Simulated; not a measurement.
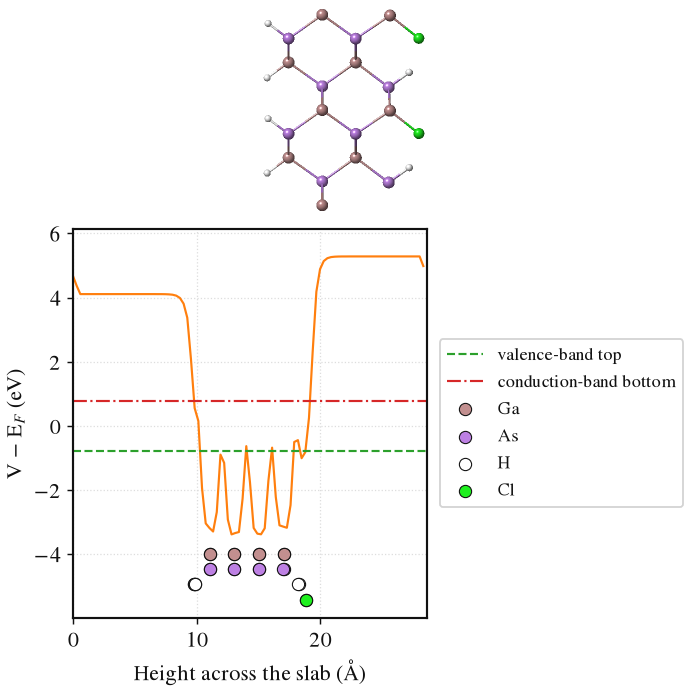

Plane-averaged electrostatic potential energy of an electron across the slab; circles at the bottom mark the heights of the atoms. The structure is drawn too.

Input of the run:

```
crystal:
  lattice:
    - [8.0267120191, 0.0, 0.0]
    - [0.0, 5.6757424993, 0.0]
    - [0.0, 0.0, 28.6346497646]
  atoms:
    - { symbol: Ga, position: [0.25, 0.5, 0.3235789429] }
    - { symbol: Ga, position: [0.75, 0.5, 0.3235789429] }
    - { symbol: As, position: [0.5, 0.25, 0.3235789429] }
    - { symbol: As, position: [0.0, 0.25, 0.3235789429] }
    - { symbol: Ga, position: [0.5, 0.0, 0.3936576071] }
    - { symbol: Ga, position: [0.0, 0.0, 0.3936576071] }
    - { symbol: As, position: [0.75, 0.75, 0.3936576071] }
    - { symbol: As, position: [0.25, 0.75, 0.3936576071] }
    - { symbol: Ga, position: [0.7499326353, 0.500323389, 0.4631758561] }
    - { symbol: Ga, position: [0.250130584, 0.501095127, 0.4634458214] }
    - { symbol: As, position: [0.0001624874, 0.2510995096, 0.4632529545] }
    - { symbol: As, position: [0.4999248094, 0.2505988035, 0.4632926183] }
    - { symbol: Ga, position: [2.28201e-05, 0.0078965108, 0.5344927383] }
    - { symbol: Ga, position: [0.5003860862, 0.0077443002, 0.5346642403] }
    - { symbol: As, position: [0.2501852649, 0.7614638155, 0.5321922407] }
    - { symbol: As, position: [0.7501873625, 0.7608369022, 0.5316728718] }
    - { symbol: H, position: [0.2499504797, 0.6625929058, 0.2790601487] }
    - { symbol: H, position: [0.7500461376, 0.662015313, 0.2789724114] }
    - { symbol: H, position: [0.5000092626, 0.0913315963, 0.2809524616] }
    - { symbol: H, position: [-1.65055e-05, 0.0911027062, 0.2809856131] }
    - { symbol: Cl, position: [-0.0009942769, 0.2466575334, 0.5947777504] }
    - { symbol: Cl, position: [0.5009009206, 0.2482400231, 0.5946233094] }
    - { symbol: H, position: [0.2498883001, 0.6064738869, 0.5752332623] }
    - { symbol: H, position: [0.7504952008, 0.6037402303, 0.5743483755] }
basis:
  ecutwfc: 420
kpoints:
  mp_grid: { grid: [2, 3, 1] }
hamiltonian:
  xc: pbe
  dispersion: d3bj
scf:
  occupations: { method: gaussian, width: 0.05 }
output:
  forces: true
  eigenvalues: true
  write_density: true
  volumetric_format: npy
efield:
  axis: 3
  dipole_correction: true
  ramp_width: 0.04
```

Run as:
```bash
dft run input.yaml --threads 4 --pin off --max-ram 10240MiB --backend cpu --events-out ev --progress --plain --runs-dir out
```

### What are the ionisation potential and the electron affinity of the slab?

From the vacuum level at the right face the ionisation potential is 6.06 eV and the electron affinity 4.50 eV; at the left face they are 4.89 and 3.33 eV. The slab's gap, their difference before rounding, is 1.56 eV.

### Do the two faces differ, and what does that say about the slab's dipole?

The vacuum level is 1.18 eV higher at the right than at the left, so the slab carries a dipole along its normal; the ramp in the vacuum, at or near the edge of the plot, is the dipole correction that keeps each side flat.

The atoms aren't at rest in this cell (largest force 0.6 eV/Å), so the relaxed material can differ.

The PBE+D3(BJ) single point behind this (24 atoms in its input) took 47 s of wall time on 4 threads of Intel Xeon at 2.5 GHz (Skylake/Cascade Lake), with a peak memory of 3 GiB. The host was shared, and the program was a development build.
